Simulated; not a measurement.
# AlN (P6_3/mmc): equation of state with a fit

Where is the equilibrium volume of AlN (P6_3/mmc), and how stiff is it? A script is to give an equation of state with a fit; the system is AlN (P6_3/mmc).

Computed with the Python package of the program. Level of theory: DFT r2SCAN, plane waves, PAW.

## (1) The system

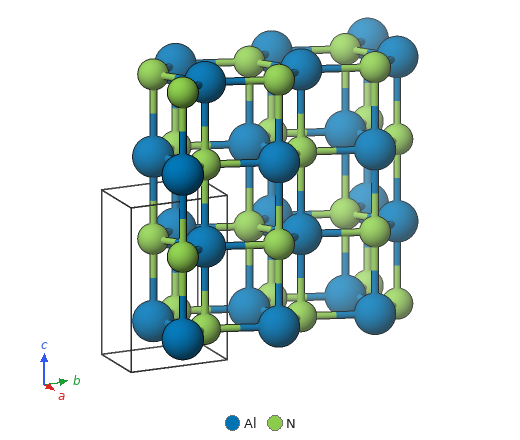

The structure that the script starts from, seen slightly off an axis (aluminium blue, nitrogen green). 2×3×2 cells are drawn. Atoms on cell faces are repeated.

No structure file is read: the coordinates are typed or built in the script.

## (2) Script

The input, aln_eos.py:

```python
"""Bulk modulus of AlN from an E(V) curve."""

import logging
import sys

import dft as az
import numpy as np
from scipy.optimize import curve_fit

logging.basicConfig(stream=sys.stdout, format="%(levelname)s:%(name)s:%(message)s")
logger = logging.getLogger("calc")
logger.setLevel(logging.INFO)

vectors0 = np.array([
    [3.312116, 0.0, 0.0],
    [-1.656058, 2.868376, 0.0],
    [0.0, 0.0, 4.187563],
])
sites = [
    ("Al", [1 / 3, 2 / 3, 0.75]),
    ("Al", [2 / 3, 1 / 3, 0.25]),
    ("N", [1 / 3, 2 / 3, 0.25]),
    ("N", [2 / 3, 1 / 3, 0.75]),
]


def build(cell):
    crystal = az.Crystal(lattice=az.Lattice.of(cell))
    for symbol, position in sites:
        crystal = crystal.atom(symbol, position)
    return crystal

def vinet(v, e0, v0, b0, b1):
    eta = (v / v0) ** (1 / 3)
    return e0 + 2 * b0 * v0 / (b1 - 1) ** 2 * (2 - (5 + 3 * b1 * (eta - 1) - 3 * eta) * np.exp(-1.5 * (b1 - 1) * (eta - 1)))

# scale the volume, keep shape and fractions
volumes, energies, pressures = [], [], []
for scale in np.linspace(0.92, 1.08, 7):
    cell = vectors0 * scale ** (1 / 3)
    setup = (
        build(cell).calculation()
        .functional("r2scan")
        .occupations(az.OccupationsMethod.FIXED)
        .basis(600)
        .kpoints(12, 12, 6)
        .stress()
    )
    r = setup.run().report
    volumes.append(abs(np.linalg.det(cell)) / len(sites))
    energies.append(r["free_energy_ev"] / len(sites))
    pressures.append(np.trace(r["stress_gpa"]) / 3)
    logger.info(f"V = {volumes[-1]:8.4f} A^3/atom  F = {energies[-1]:.5f} eV/atom  P = {pressures[-1]:8.3f} GPa")

guess = (min(energies), volumes[int(np.argmin(energies))], 0.5, 4.5)
(e0, v0, b0, b1), _ = curve_fit(vinet, np.array(volumes), np.array(energies), p0=guess, maxfev=20000)
logger.info(f"Vinet fit: V0 = {v0:.4f} A^3/atom, B0 = {160.21766 * b0:.1f} GPa, B1 = {b1:.2f}")
print("largest residual", round(1000 * float(np.abs(vinet(np.array(volumes), e0, v0, b0, b1) - energies).max()), 3), "meV/atom")
```

## (3) What the engine is handed

The package turns the script's settings into the engine's input (first run):

```yaml
crystal:
  lattice:
    - [3.2213270127406926, 0.0, 0.0]
    - [-1.6106635063703463, 2.7897504469943373, 0.0]
    - [0.0, 0.0, 4.072776982887511]
  atoms:
    - { symbol: Al, position: [0.3333333333333333, 0.6666666666666666, 0.75] }
    - { symbol: Al, position: [0.6666666666666666, 0.3333333333333333, 0.25] }
    - { symbol: "N", position: [0.3333333333333333, 0.6666666666666666, 0.25] }
    - { symbol: "N", position: [0.6666666666666666, 0.3333333333333333, 0.75] }
basis:
  ecutwfc: 600.0
kpoints:
  mp_grid:
    grid: [12, 12, 6]
hamiltonian:
  xc: r2scan
scf:
  occupations:
    method: fixed
output:
  stress: true
```

## (4) Launch

Command:

```
> python aln_eos.py
```

Log:

```text
INFO:calc:V =   9.1502 A^3/atom  F = -464.10541 eV/atom  P =   15.250 GPa
INFO:calc:V =   9.4154 A^3/atom  F = -464.12415 eV/atom  P =    7.559 GPa
INFO:calc:V =   9.6807 A^3/atom  F = -464.13096 eV/atom  P =    0.826 GPa
INFO:calc:V =   9.9459 A^3/atom  F = -464.12734 eV/atom  P =   -5.071 GPa
INFO:calc:V =  10.2111 A^3/atom  F = -464.11458 eV/atom  P =  -10.236 GPa
INFO:calc:V =  10.4763 A^3/atom  F = -464.09381 eV/atom  P =  -14.758 GPa
INFO:calc:V =  10.7415 A^3/atom  F = -464.06603 eV/atom  P =  -18.716 GPa
INFO:calc:Vinet fit: V0 = 9.7158 A^3/atom, B0 = 226.7 GPa, B1 = 3.85
largest residual 0.002 meV/atom
```

Wall time 44 s (1 thread of Arm Neoverse V2, shared host); peak memory 0.61 GiB.

## (5) What changed from run to run

The engine's inputs for some of the other runs:

Run 3, against run 1:

```diff
@@ -3,3 +3,3 @@
-    - [3.2213270127406926, 0.0, 0.0]
-    - [-1.6106635063703463, 2.7897504469943373, 0.0]
-    - [0.0, 0.0, 4.072776982887511]
+    - [3.282409323525334, 0.0, 0.0]
+    - [-1.641204661762667, 2.8426492688590326, 0.0]
+    - [0.0, 0.0, 4.150004357954165]
```

Run 5, against run 1:

```diff
@@ -3,3 +3,3 @@
-    - [3.2213270127406926, 0.0, 0.0]
-    - [-1.6106635063703463, 2.7897504469943373, 0.0]
-    - [0.0, 0.0, 4.072776982887511]
+    - [3.341299142460906, 0.0, 0.0]
+    - [-1.670649571230453, 2.893649337479558, 0.0]
+    - [0.0, 0.0, 4.224459729339497]
```

Run 7, against run 1:

```diff
@@ -3,3 +3,3 @@
-    - [3.2213270127406926, 0.0, 0.0]
-    - [-1.6106635063703463, 2.7897504469943373, 0.0]
-    - [0.0, 0.0, 4.072776982887511]
+    - [3.398183215561821, 0.0, 0.0]
+    - [-1.6990916077809104, 2.9429123796148304, 0.0]
+    - [0.0, 0.0, 4.296379203115985]
```

## (6) What each run gave

One row for each of the 7 runs:

| run | volume (Å³/atom) | energy from run 3 (meV/atom) | pressure (GPa) | gap on the mesh (eV) | SCF cycles | CPU time (s) |
| --- | --- | --- | --- | --- | --- | --- |
| 1 | 9.150 | 25.56 | 15.25 | 4.48 | 7 | 5.5 |
| 2 | 9.415 | 6.82 | 7.56 | 4.25 | 7 | 5.7 |
| 3 | 9.681 | 0.00 | 0.83 | 4.04 | 7 | 5.9 |
| 4 | 9.946 | 3.62 | -5.07 | 3.83 | 7 | 6.1 |
| 5 | 10.211 | 16.38 | -10.24 | 3.62 | 7 | 6.4 |
| 6 | 10.476 | 37.15 | -14.76 | 3.42 | 7 | 6.3 |
| 7 | 10.742 | 64.93 | -18.72 | 3.22 | 7 | 6.5 |

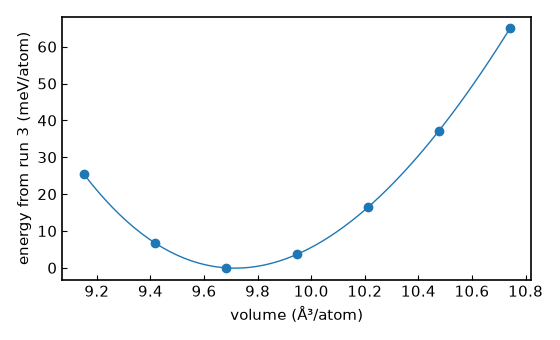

Energy against volume; the line is a third-order Birch-Murnaghan fit.

## (7) Results

| quantity | value |
| --- | --- |
| runs compared | 7 |
| range of energy | 64.93 meV/atom |
| lowest point, volume (Å³/atom) | 9.681 |
| equilibrium volume (fit) | 9.72 Å³/atom |
| bulk modulus (fit) | 227 GPa |

A third-order Birch-Murnaghan fit through the 7 points has its minimum at 9.72 Å³ an atom, 2.3 % below the typed cell, with a bulk modulus of 227 GPa and dB/dP = 3.9. From that minimum the energy rises by 25.6 meV an atom on the compressed side and 65.0 meV on the expanded side. Notes:
- Shape and fractional positions are held along the curve, so the bulk modulus is an upper value where they are free to relax.
- Pressure is positive in compression.
- At these settings the cell as given stands under about -5 GPa, so it isn't at this functional's equilibrium volume.
- This cell is a computed structure, which may not be the phase found in nature.
